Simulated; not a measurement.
# BGaGeH₁₁InP₂Si: single points with varied inputs

Aim: run BGaGeH₁₁InP₂Si under a spread of inputs, and see what each costs and gives.

Computed with an electronic-structure code, Gaussian basis. Level: the settings change from run to run.

## Step 1: The molecule

An earlier PBE0-D4 in a triple-zeta def2 set relaxation fixed the geometry. In takes a core potential in def2 sets; no spin-orbit term is included.

SMILES `[SiH3][B](P)[Ga]([InH2])[GeH2][PH2]`, 18 atoms, charge 0, spin multiplicity 1.

Atoms are counted from 1 here; the program's logs count them from 0.

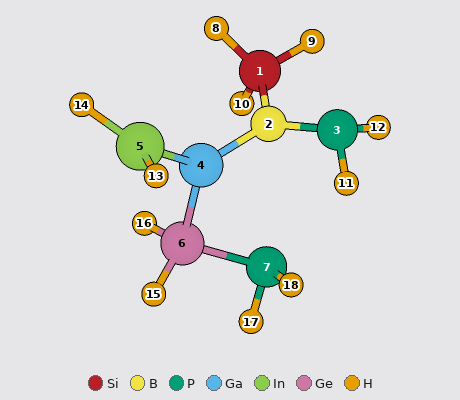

The structure; silicon red, boron yellow, phosphorus teal, gallium blue, indium green, germanium pink, hydrogen amber; atoms are numbered from 1 in the order of the file.

## Step 2: wB97X/def2-SVP

Options: charge +1, multiplicity 2, restricted open-shell orbitals, relativity set to scalar.

The input, in.yaml:

```yaml
crystal:
  periodic: [false, false, false]
  atoms:
    - {symbol: Si, position_ang: [-2.373819, -1.187133, 0.917840]}
    - {symbol: B, position_ang: [-0.390577, -0.913452, 0.922633]}
    - {symbol: P, position_ang: [0.469785, -1.062188, 2.526701]}
    - {symbol: Ga, position_ang: [0.615091, -0.595570, -0.832708]}
    - {symbol: In, position_ang: [2.013195, -2.213596, -2.316806]}
    - {symbol: Ge, position_ang: [0.279090, 1.771732, -1.441037]}
    - {symbol: P, position_ang: [-0.078248, 2.938395, 0.545629]}
    - {symbol: H, position_ang: [-2.784149, -2.273166, -0.017060]}
    - {symbol: H, position_ang: [-2.931195, -1.504244, 2.263431]}
    - {symbol: H, position_ang: [-3.001836, 0.077167, 0.438403]}
    - {symbol: H, position_ang: [1.616098, -0.241582, 2.576969]}
    - {symbol: H, position_ang: [-0.319720, -0.499553, 3.550803]}
    - {symbol: H, position_ang: [3.718417, -2.402245, -2.070090]}
    - {symbol: H, position_ang: [1.302670, -3.132569, -3.600791]}
    - {symbol: H, position_ang: [1.401271, 2.408146, -2.290544]}
    - {symbol: H, position_ang: [-1.029257, 1.906993, -2.252530]}
    - {symbol: H, position_ang: [0.260537, 4.222518, 0.039235]}
    - {symbol: H, position_ang: [1.232626, 2.700349, 1.039903]}
basis:
  gaussian: {orbitals: def2-SVP}
total_charge: 1
magnetization: {spin_polarized: false, initial_magnetization: 1}
hamiltonian: {xc: {name: wB97X}, pseudopotentials: {relativity: scalar}}
output: {forces: true}
```

On the command line:

```console
$ dft run in.yaml --threads 4 --pin off --events-out ev --progress --plain --max-ram 66560MiB --backend cpu
```

The log of the run (excerpt; [...] marks lines left out):

```text
Functional definition: wB97X
  name "wB97X"
  cite "Chai & Head-Gordon, J. Chem. Phys. 128, 084106 (2008) doi:10.1063/1.2834918"
  cite "Becke, J. Chem. Phys. 107, 8554 (1997) doi:10.1063/1.475007"
[...]
  # The coefficients of nought are those of the uniform gas.
[...]
      + exact_x_lr(omega)
[...]
      + integral(e_c_pw_opposite_spin*poly(b97_u_opposite, 1, cos1, cos2, cos3, cos4))
2166 factors; integrals over basis functions are off by at most 1.2e-3 eV
696 factors; integrals over basis functions are off by at most 8.7e-6 eV
[...]
mean field -142282.62811229 eV, -5228.7901404974 hartree, gradient 1.7e-5 eV, S^2 0.750000; 2 other end points of the search recorded, 0 dependent functions left out
[...]
reference -142282.62805618 eV, -5228.7901384355 hartree; 72, 71 occupied and 141, 142 virtual orbitals, 2166 factors
Total energy: -142282.62805618 eV, -5228.7901384355 hartree
Relativity: scalar
Atom 0 at    -2.373819    -1.187133     0.917840 Å, force    -0.691329    -0.056479    -0.143180 eV/Å
Atom 1 at    -0.390577    -0.913452     0.922633 Å, force     0.282649    -0.645763     0.301044 eV/Å
Atom 2 at     0.469785    -1.062188     2.526701 Å, force     0.085965     0.329223    -0.056739 eV/Å
Atom 3 at     0.615091    -0.595570    -0.832708 Å, force    -0.832198     0.914280     0.988734 eV/Å
Atom 4 at     2.013195    -2.213596    -2.316806 Å, force     1.045440    -1.042291    -1.201936 eV/Å
Atom 5 at     0.279090     1.771732    -1.441037 Å, force     0.197484     0.938512    -0.972450 eV/Å
Atom 6 at    -0.078248     2.938395     0.545629 Å, force     0.003709    -0.374289     0.399019 eV/Å
Atom 7 at    -2.784149    -2.273166    -0.017060 Å, force     0.101024    -0.027425    -0.063402 eV/Å
Atom 8 at    -2.931195    -1.504244     2.263431 Å, force     0.184075     0.029608     0.063113 eV/Å
Atom 9 at    -3.001836     0.077167     0.438403 Å, force     0.050465     0.091007    -0.047628 eV/Å
Atom 10 at     1.616098    -0.241582     2.576969 Å, force     0.155285    -0.120678     0.003988 eV/Å
Atom 11 at    -0.319720    -0.499553     3.550803 Å, force    -0.084029    -0.059298     0.021604 eV/Å
Atom 12 at     3.718417    -2.402245    -2.070090 Å, force    -0.220225     0.348313     0.391210 eV/Å
Atom 13 at     1.302670    -3.132569    -3.600791 Å, force    -0.393887     0.289105     0.275939 eV/Å
Atom 14 at     1.401271     2.408146    -2.290544 Å, force    -0.103632    -0.217063     0.120000 eV/Å
Atom 15 at    -1.029257     1.906993    -2.252530 Å, force     0.167532    -0.317156     0.091992 eV/Å
Atom 16 at     0.260537     4.222518     0.039235 Å, force     0.009354    -0.071419    -0.264647 eV/Å
Atom 17 at     1.232626     2.700349     1.039903 Å, force     0.042318    -0.008187     0.093337 eV/Å
Dipole moment:     0.484500    -0.139843     0.027099 e Å
```

Wall time 55 s (4 threads of AMD EPYC 7R13, shared host); peak memory 2.4 GiB.

Largest force 1.904 eV/Å.

## Step 3: PBE0-DH/def2-TZVPD

This run has multiplicity 3, atoms shaken by 0.03 Å, relativity set to none.

The input, in.yaml:

```yaml
crystal:
  periodic: [false, false, false]
  atoms:
    - {symbol: Si, position_ang: [-2.346856, -1.169697, 0.928773]}
    - {symbol: B, position_ang: [-0.358770, -0.921365, 0.934193]}
    - {symbol: P, position_ang: [0.431788, -0.998418, 2.530168]}
    - {symbol: Ga, position_ang: [0.624339, -0.567611, -0.824672]}
    - {symbol: In, position_ang: [2.004224, -2.251323, -2.384451]}
    - {symbol: Ge, position_ang: [0.311272, 1.763042, -1.414068]}
    - {symbol: P, position_ang: [-0.065933, 2.960780, 0.500574]}
    - {symbol: H, position_ang: [-2.756361, -2.242670, -0.023047]}
    - {symbol: H, position_ang: [-2.934717, -1.505686, 2.250838]}
    - {symbol: H, position_ang: [-3.000142, 0.142925, 0.453764]}
    - {symbol: H, position_ang: [1.583033, -0.244534, 2.575923]}
    - {symbol: H, position_ang: [-0.361766, -0.441866, 3.514154]}
    - {symbol: H, position_ang: [3.689020, -2.377221, -2.051811]}
    - {symbol: H, position_ang: [1.318956, -3.095410, -3.601106]}
    - {symbol: H, position_ang: [1.380239, 2.417272, -2.278670]}
    - {symbol: H, position_ang: [-1.050518, 1.899069, -2.249648]}
    - {symbol: H, position_ang: [0.266123, 4.211336, 0.086321]}
    - {symbol: H, position_ang: [1.199359, 2.743990, 0.998959]}
basis:
  gaussian: {orbitals: def2-TZVPD}
magnetization: {spin_polarized: true, initial_magnetization: 2}
hamiltonian: {xc: {name: PBE0-DH}, pseudopotentials: {relativity: none}}
```

On the command line:

```console
$ dft run in.yaml --threads 4 --pin off --events-out ev --progress --plain --max-ram 66560MiB --backend cuda --devices 0, --max-vram 37GiB
```

The log of the run (excerpt; [...] marks lines left out):

```text
Functional definition: PBE0-DH
  name "PBE0-DH"
  cite "Brémond & Adamo, J. Chem. Phys. 135, 024106 (2011) doi:10.1063/1.3604569"
  cite "Perdew, Burke & Ernzerhof, Phys. Rev. Lett. 77, 3865 (1996) doi:10.1103/PhysRevLett.77.3865"
[...]
3062 factors; integrals over basis functions are off by at most 1.0e-3 eV
[...]
mean field -141338.12811473 eV, -5194.0804057921 hartree, gradient 8.8e-6 eV, S^2 2.029548; 8 other end points of the search recorded, 0 dependent functions left out
38 core orbitals not correlated: weight in the atoms' cores, before any rotation towards them, 1.000 or more for the frozen orbitals, at most 0.000 for the correlated occupied ones
reference -141338.12816176 eV, -5194.0804075205 hartree; 35, 33 occupied and 356, 358 virtual orbitals, 3062 factors
second order -44.19741778 eV of doubles, -0.00000000 eV of singles
Total energy: -141343.65283898 eV, -5194.2834356637 hartree
```

It took 26 s on 1 × H100 (card shared with other runs) with 4 threads of AMD EPYC 7R13, shared host; peak host memory 2.7 GiB.

⟨S²⟩ 2.030.

## Step 4: wPBEh/def2-SVPD

This run has finite nuclei, relativity set to none.

The input, in.yaml:

```yaml
crystal:
  periodic: [false, false, false]
  atoms:
    - {symbol: Si, position_ang: [-2.373819, -1.187133, 0.917840]}
    - {symbol: B, position_ang: [-0.390577, -0.913452, 0.922633]}
    - {symbol: P, position_ang: [0.469785, -1.062188, 2.526701]}
    - {symbol: Ga, position_ang: [0.615091, -0.595570, -0.832708]}
    - {symbol: In, position_ang: [2.013195, -2.213596, -2.316806]}
    - {symbol: Ge, position_ang: [0.279090, 1.771732, -1.441037]}
    - {symbol: P, position_ang: [-0.078248, 2.938395, 0.545629]}
    - {symbol: H, position_ang: [-2.784149, -2.273166, -0.017060]}
    - {symbol: H, position_ang: [-2.931195, -1.504244, 2.263431]}
    - {symbol: H, position_ang: [-3.001836, 0.077167, 0.438403]}
    - {symbol: H, position_ang: [1.616098, -0.241582, 2.576969]}
    - {symbol: H, position_ang: [-0.319720, -0.499553, 3.550803]}
    - {symbol: H, position_ang: [3.718417, -2.402245, -2.070090]}
    - {symbol: H, position_ang: [1.302670, -3.132569, -3.600791]}
    - {symbol: H, position_ang: [1.401271, 2.408146, -2.290544]}
    - {symbol: H, position_ang: [-1.029257, 1.906993, -2.252530]}
    - {symbol: H, position_ang: [0.260537, 4.222518, 0.039235]}
    - {symbol: H, position_ang: [1.232626, 2.700349, 1.039903]}
basis:
  gaussian: {orbitals: def2-SVPD, nuclear_model: gaussian}
hamiltonian: {xc: {name: wPBEh}, pseudopotentials: {relativity: none}}
output: {forces: true}
```

Launched as before.

The log of the run (excerpt; [...] marks lines left out):

```text
Functional definition: wPBEh
  name "wPBEh"
  cite "Heyd, Scuseria & Ernzerhof, J. Chem. Phys. 118, 8207 (2003) doi:10.1063/1.1564060"
  cite "Krukau, Vydrov, Izmaylov & Scuseria, J. Chem. Phys. 125, 224106 (2006) doi:10.1063/1.2404663"
  cite "Heyd & Scuseria, J. Chem. Phys. 120, 7274 (2004) doi:10.1063/1.1668634"
  cite "Ernzerhof & Perdew, J. Chem. Phys. 109, 3313 (1998) doi:10.1063/1.476928"
  cite "Perdew, Burke & Ernzerhof, Phys. Rev. Lett. 77, 3865 (1996) doi:10.1103/PhysRevLett.77.3865"
  parent pbe
[...]
2890 factors; integrals over basis functions are off by at most 1.0e-3 eV
310 factors; integrals over basis functions are off by at most 4.8e-7 eV
[...]
mean field -141333.03833768 eV, -5193.8933599356 hartree, gradient 4.0e-5 eV, S^2 0.000000; 0 other end points of the search recorded, 0 dependent functions left out
[...]
Atom 8 at    -2.931195    -1.504244     2.263431 Å, force    -0.055557    -0.029113     0.124038 eV/Å
Atom 9 at    -3.001836     0.077167     0.438403 Å, force    -0.078854     0.106520    -0.043163 eV/Å
Atom 10 at     1.616098    -0.241582     2.576969 Å, force     0.167067     0.097975     0.020589 eV/Å
Atom 11 at    -0.319720    -0.499553     3.550803 Å, force    -0.107394     0.066630     0.156804 eV/Å
Atom 12 at     3.718417    -2.402245    -2.070090 Å, force     0.092265    -0.013309     0.011130 eV/Å
Atom 13 at     1.302670    -3.132569    -3.600791 Å, force    -0.035950    -0.052311    -0.070565 eV/Å
Atom 14 at     1.401271     2.408146    -2.290544 Å, force     0.021447     0.019173    -0.014629 eV/Å
Atom 15 at    -1.029257     1.906993    -2.252530 Å, force    -0.025060     0.003337    -0.017486 eV/Å
Atom 16 at     0.260537     4.222518     0.039235 Å, force     0.031122     0.183105    -0.052506 eV/Å
Atom 17 at     1.232626     2.700349     1.039903 Å, force     0.165972    -0.018463     0.086813 eV/Å
Dipole moment:     0.213049     0.036809     0.104070 e Å
```

Wall time 10 s (1 × H100 (card shared with other runs) with 4 threads of AMD EPYC 7R13, shared host).

Largest force 0.218 eV/Å, dipole 1.15 D.

## Step 5: PBE0-DH/def2-mTZVP

Options: charge +1, multiplicity 2, atoms shaken by 0.08 Å.

The input, in.yaml:

```yaml
crystal:
  periodic: [false, false, false]
  atoms:
    - {symbol: Si, position_ang: [-2.464862, -1.020072, 0.938276]}
    - {symbol: B, position_ang: [-0.190447, -0.721708, 0.851314]}
    - {symbol: P, position_ang: [0.323949, -1.060288, 2.542014]}
    - {symbol: Ga, position_ang: [0.633005, -0.507299, -0.879444]}
    - {symbol: In, position_ang: [1.934450, -2.229263, -2.315492]}
    - {symbol: Ge, position_ang: [0.223949, 1.889538, -1.374257]}
    - {symbol: P, position_ang: [-0.155898, 3.081605, 0.450202]}
    - {symbol: H, position_ang: [-2.819035, -2.383867, 0.100229]}
    - {symbol: H, position_ang: [-2.994422, -1.621470, 2.202686]}
    - {symbol: H, position_ang: [-3.023914, -0.010979, 0.556173]}
    - {symbol: H, position_ang: [1.607800, -0.369553, 2.626928]}
    - {symbol: H, position_ang: [-0.270323, -0.376255, 3.528006]}
    - {symbol: H, position_ang: [3.558551, -2.483720, -1.954594]}
    - {symbol: H, position_ang: [1.427661, -3.048401, -3.778271]}
    - {symbol: H, position_ang: [1.517728, 2.561340, -2.314888]}
    - {symbol: H, position_ang: [-0.989921, 1.806090, -2.259884]}
    - {symbol: H, position_ang: [0.218749, 4.344667, 0.059585]}
    - {symbol: H, position_ang: [1.089298, 2.756194, 1.081450]}
basis:
  gaussian: {orbitals: def2-mTZVP}
total_charge: 1
magnetization: {spin_polarized: true, initial_magnetization: 1}
hamiltonian: {xc: {name: PBE0-DH}}
```

On the command line:

```console
$ dft run in.yaml --threads 4 --pin off --events-out ev --progress --plain --max-ram 66560MiB --backend cpu
```

The log of the run (excerpt; [...] marks lines left out):

```text
Functional definition: PBE0-DH
  name "PBE0-DH"
  cite "Brémond & Adamo, J. Chem. Phys. 135, 024106 (2011) doi:10.1063/1.3604569"
  cite "Perdew, Burke & Ernzerhof, Phys. Rev. Lett. 77, 3865 (1996) doi:10.1103/PhysRevLett.77.3865"
[...]
2211 factors; integrals over basis functions are off by at most 7.8e-4 eV
[...]
mean field -141328.98622866 eV, -5193.7444476759 hartree, gradient 7.5e-6 eV, S^2 0.773730; 8 other end points of the search recorded, 0 dependent functions left out
38 core orbitals not correlated: weight in the atoms' cores, before any rotation towards them, 1.000 or more for the frozen orbitals, at most 0.000 for the correlated occupied ones
reference -141328.98626721 eV, -5193.7444490924 hartree; 34, 33 occupied and 154, 155 virtual orbitals, 2211 factors
second order -31.33078145 eV of doubles, -0.00000000 eV of singles
Total energy: -141332.90261489 eV, -5193.8883722151 hartree
```

It took 86 s on 4 threads of AMD EPYC 7R13, shared host; peak memory 1.9 GiB.

⟨S²⟩ 0.774.

(Part 1 of 2 ends here.)
